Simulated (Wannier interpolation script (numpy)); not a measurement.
# ScBi: spin Hall effect against filling

ScBi (space group Fm3̄m, No. 225); a = 6.024 Å. The run is a PBE calculation with spin–orbit coupling in Quantum ESPRESSO; Wannier functions (4 × 4 × 4 k-points) carry it to the 92 × 92 × 92 points of the sum, with Fermi occupations at 300 K. The component σ^z_xy gives the flow along x of spin along z when the field points along y; the unit is (ħ/e) S/cm, and numbers given in ħ/2e are twice as large. In this cubic crystal one number holds for every such set of perpendicular axes, up to the sign.

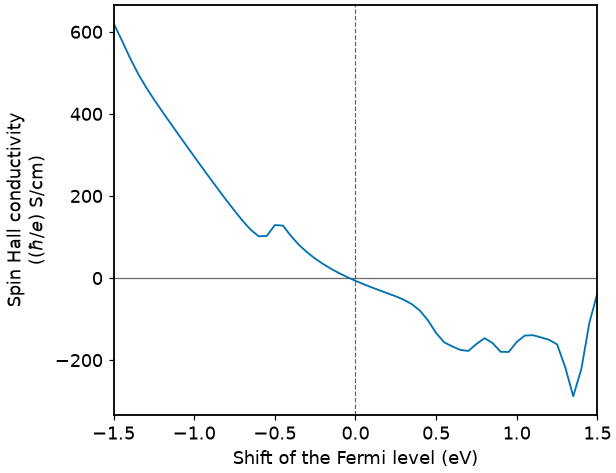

The spin Hall conductivity of the neutral crystal, at zero shift, is −7 (ħ/e) S/cm. A shift by up to 0.1 eV either way takes it anywhere between −23 and 12 (ħ/e) S/cm. The curve crosses zero at about −0.05 eV. The curve lies farthest from zero at −1.50 eV, the edge of the range, with 621 (ħ/e) S/cm. The unnamed code, with its own potentials, gives −8 (ħ/e) S/cm for the same cell, so the digits say more than the method can. Small kinks in the curve can come from the finite mesh. Shifting the Fermi level leaves the bands as they are, which real doping does only roughly. The sum holds the intrinsic contribution only, without scattering. The structure is taken as given: this run doesn't tell whether it is the form that the compound takes at room conditions.

Measured cost of this study's runs, whether or not they are used above (PBE, spin-orbit, ScBi, 2 atoms, cutoff 898 eV), on shared hosts:

| program | run | k-mesh | hardware | wall time |
| --- | --- | --- | --- | --- |
| Quantum ESPRESSO's pw.x | SCF | 6×6×6 | 2 MPI ranks of Arm Neoverse V2 | 38 s |
| Quantum ESPRESSO's pw.x | states at fixed density | 4×4×4 | 2 MPI ranks of Arm Neoverse V2 | 3.7 min |
| Wannier interpolation script | sums over meshes up to 92×92×92 | 4×4×4 | 2 threads of Arm Neoverse V2 | 32 s |

Each time is that of one step. Some steps read the files of earlier runs, which need not all be listed here.
